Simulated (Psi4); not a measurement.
**TPSSh/def2-TZVP run of S2O (Disulfur monoxide)**

Aim: the vertical ionisation energy of S2O (Disulfur monoxide) at TPSSh/def2-TZVP, from 2 runs. 

The results are computed with Psi4 1.11.

**The experiment to reproduce.**

From NIST CCCBDB, for the gas: dipole moment 1.47 D.

The runs below are set against these values where they give the same quantity.

**1. The molecule**

S2O has 3 atoms, charge 0, and is taken as a singlet. As SMILES, `O=S=S`. Geometry: relaxed at PBE0-D4/def2-TZVP.

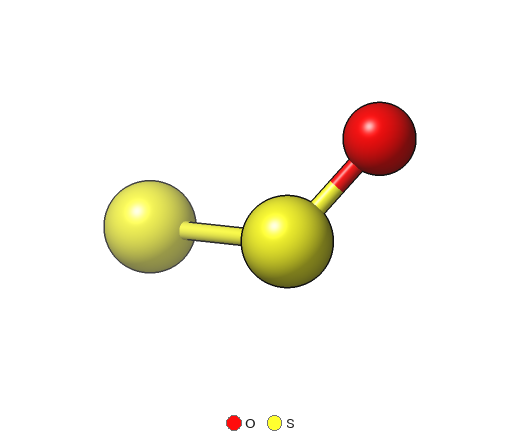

The structure, seen from a chosen angle (oxygen red, sulfur yellow).

**2. The energy at TPSSh/def2-TZVP**

File job.py:

```python
import psi4

psi4.set_memory('1600 MB')
psi4.set_num_threads(1)
psi4.set_output_file('run.log', False)

geom = psi4.geometry("""
0 1
O      0.85345701     2.27526805     0.93195623
S      0.99989189    -0.38835762     0.28145581
S     -1.85333000    -1.88691043    -1.21341204
units au
symmetry c1
""")

psi4.set_options({
    'basis': 'def2-TZVP',
    'puream': True,
    'e_convergence': 1e-09,
    'd_convergence': 1e-08,
    'scf_type': 'pk',
    'dft_radial_points': 99,
    'dft_spherical_points': 590,
})

result, w = psi4.energy('tpssh', return_wfn=True)
print(f'tpssh energy: {result:.10f} Eh')
```

The run is started by

```
$ python job.py
```

run.log:

```text
[...]
  Running in c1 symmetry.
[...]
  Nuclear repulsion =  142.341724245657048
[...]
  Multiplicity = 1
[...]
  Nalpha       = 20
  Nbeta        = 20
[...]
    Number of basis functions: 105
[...]
   @RKS iter   1:  -871.49213657554719    1.50162e-01   7.35321e-03 DIIS/ADIIS
[...]
   @RKS iter  13:  -871.67979131132859   -2.61480e-12   3.50576e-09 DIIS
[...]
    Orbital Energies [Eh]
    ---------------------
    Doubly Occupied:
       1A    -88.862003     2A    -88.746056     3A    -19.099312
       4A     -7.994716     5A     -7.893652     6A     -5.944133
       7A     -5.943321     8A     -5.938264     9A     -5.842472
      10A     -5.841824    11A     -5.834884    12A     -1.067846
      13A     -0.799676    14A     -0.588264    15A     -0.447585
      16A     -0.442282    17A     -0.439241    18A     -0.308000
      19A     -0.296553    20A     -0.273801
[...]
  @RKS Final Energy:  -871.67979131132859
   => Energetics <=
    Nuclear Repulsion Energy =            142.3417242456570477
    One-Electron Energy =               -1485.9256813294903168
    Two-Electron Energy =                 526.1035994170827053
    DFT Exchange-Correlation Energy =     -54.1994336445780789
    Empirical Dispersion Energy =           0.0000000000000000
    VV10 Nonlocal Energy =                  0.0000000000000000
    Total Energy =                       -871.6797913113285858
[...]
 Multipole Moments:
 ------------------------------------------------------------------------------------
     Multipole            Electronic (a.u.)      Nuclear  (a.u.)        Total (a.u.)
 ------------------------------------------------------------------------------------
 L = 1.  Multiply by 2.5417464519 to convert [e a0] to [Debye]
 Dipole X            :          0.1263988           -0.0060304            0.1203684
 Dipole Y            :         -0.5222457           -0.0124971           -0.5347427
 Dipole Z            :         -0.0000000            0.0000000           -0.0000000
 Magnitude           :                                                    0.5481226
[...]
```

On the terminal:

```text
tpssh energy: -871.6797913113 Eh
```

Run time: 41 s. Hardware: 1 thread of Intel Xeon Platinum 8259CL at 2.50GHz (Skylake/Cascade Lake), shared host; peak memory 0.65 GiB.

**3. The doublet cation, same level**

File os2.inp:

```
memory 1600 MB

molecule {
  1 2
  O      0.451630     1.204020     0.493170
  S      0.529120    -0.205510     0.148940
  S     -0.980740    -0.998510    -0.642110
  units angstrom
  symmetry c1
  no_reorient
  no_com
}

set {
  basis def2-TZVP
  reference uks
  puream true
  e_convergence 1e-09
  d_convergence 1e-08
  scf_type pk
  dft_radial_points 99
  dft_spherical_points 590
  maxiter 100
}

result, w = energy("tpssh", return_wfn=True)
```

The run is started by

```
$ psi4 -n 1 os2.inp os2.out
```

os2.out:

```text
[...]
  Running in c1 symmetry.
[...]
  Nuclear repulsion =  142.341724241183584
[...]
  Multiplicity = 2
[...]
  Nalpha       = 20
  Nbeta        = 19
[...]
    Number of basis functions: 105
[...]
   @UKS iter   1:  -871.10850642587695    5.33793e-01   6.95561e-03 DIIS/ADIIS
[...]
   @UKS iter  19:  -871.29556723019141   -2.72848e-12   3.83678e-09 DIIS
[...]
   @S^2 Observed:                7.624545766E-01
[...]
    Orbital Energies [Eh]
    ---------------------
    Alpha Occupied:
       1A    -89.143331     2A    -89.080033     3A    -19.381148
       4A     -8.276856     5A     -8.222991     6A     -6.225725
       7A     -6.225194     8A     -6.221134     9A     -6.177655
      10A     -6.167869    11A     -6.166350    12A     -1.338509
      13A     -1.102623    14A     -0.875054    15A     -0.725925
      16A     -0.709616    17A     -0.703440    18A     -0.596981
      19A     -0.584859    20A     -0.564175
    Alpha Virtual:
      21A     -0.425703    22A     -0.282689    23A     -0.252594
      24A     -0.088739    25A     -0.072934    26A     -0.051136
[...]
  @UKS Final Energy:  -871.29556723019141
   => Energetics <=
    Nuclear Repulsion Energy =            142.3417242411835844
    One-Electron Energy =               -1474.3144427137519870
    Two-Electron Energy =                 514.5789975863152677
    DFT Exchange-Correlation Energy =     -53.9018463439382174
    Empirical Dispersion Energy =           0.0000000000000000
    VV10 Nonlocal Energy =                  0.0000000000000000
    Total Energy =                       -871.2955672301914092
[...]
 Multipole Moments:
 ------------------------------------------------------------------------------------
     Multipole            Electronic (a.u.)      Nuclear  (a.u.)        Total (a.u.)
 ------------------------------------------------------------------------------------
 L = 1.  Multiply by 2.5417464519 to convert [e a0] to [Debye]
 Dipole X            :          6.4022803           -6.8273537           -0.4250734
 Dipole Y            :         16.8835021          -18.2021444           -1.3186423
 Dipole Z            :          6.9422727           -7.4556499           -0.5133771
 Magnitude           :                                                    1.4775185
[...]
```

Wall time 78 s (1 thread of Intel Xeon Platinum 8259CL at 2.50GHz (Skylake/Cascade Lake), shared host); peak memory 0.66 GiB.

**4. Outcome**

Level: TPSSh/def2-TZVP.

| quantity | value |
| --- | --- |
| singlet S2O: total energy | -871.67979 Eh |
| singlet S2O: dipole moment | 1.39 D |
| singlet S2O: HOMO energy | -7.45 eV |
| singlet S2O: LUMO energy | -4.35 eV |
| singlet S2O: HOMO–LUMO gap | 3.10 eV |
| doublet cation: total energy | -871.29557 Eh |
| doublet cation: HOMO energy (highest over α and β) | -15.21 eV |
| doublet cation: LUMO energy (lowest over α and β) | -13.41 eV |
| doublet cation: ⟨S²⟩ | 0.762 |
| vertical ionisation energy (to the doublet cation) | 10.455 eV |

In words: Removing an electron at fixed nuclei costs 10.46 eV (241 kcal/mol). The negative HOMO energy of the first species, 7.45 eV, lies 3.00 eV below that difference. At TPSSh/def2-TZVP: The measured dipole moment is 1.47 D (NIST CCCBDB); the computed value is 0.08 D (5 %) too low.
